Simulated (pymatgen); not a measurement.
# Which cubic lattice, and how large?

The plot shows the powder lines of a cubic crystal, for neutrons of 2.0775 Å. The first six lines stand at 2θ = 28.58°, 40.85°, 50.61°, 59.15°, 66.99° and 74.39°. What is the lattice, and how long is the edge of its cell?

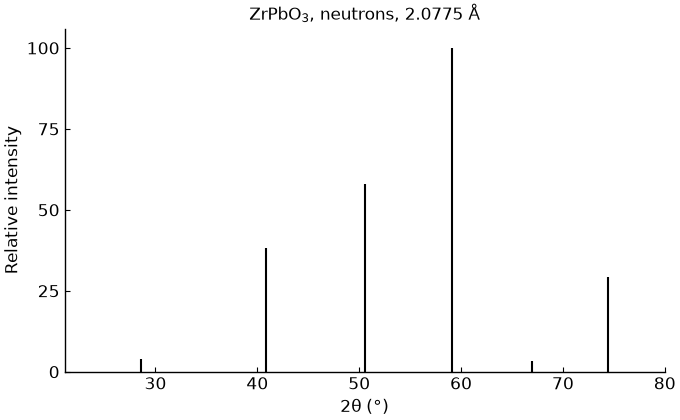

## Solution

For a cubic cell sin² θ = λ²(h² + k² + l²)/(4a²), so the values of sin² θ stand to each other as sums of three squares. Divided by the first they are whole numbers already:

| 2θ (°) | sin² θ | ratio to the first | whole number | hkl | a (Å) |
| --- | --- | --- | --- | --- | --- |
| 28.58 | 0.06092 | 1.000 | 1 | 100 | 4.208 |
| 40.85 | 0.12179 | 1.999 | 2 | 110 | 4.209 |
| 50.61 | 0.18270 | 2.999 | 3 | 111 | 4.209 |
| 59.15 | 0.24360 | 3.998 | 4 | 200 | 4.209 |
| 66.99 | 0.30455 | 4.999 | 5 | 210 | 4.209 |
| 74.39 | 0.36546 | 5.998 | 6 | 211 | 4.209 |

The sums are 1, 2, 3, 4, 5, 6. Lines such as (100), which mixes even and odd indices and has an odd sum, rule out both face and body centring, so the lattice is primitive. Each line then gives a = λ√(h² + k² + l²)/(2 sin θ); the mean is 4.209 Å. The lines were computed for ZrPbO₃ (space group Pm3̄m) with a = 4.209 Å. Lines under 0.5 % of the strongest are left out.

Measured cost: 1.5 s on 1 thread of Arm Neoverse V1, shared host (pymatgen, neutron powder pattern, ZrPbO3).
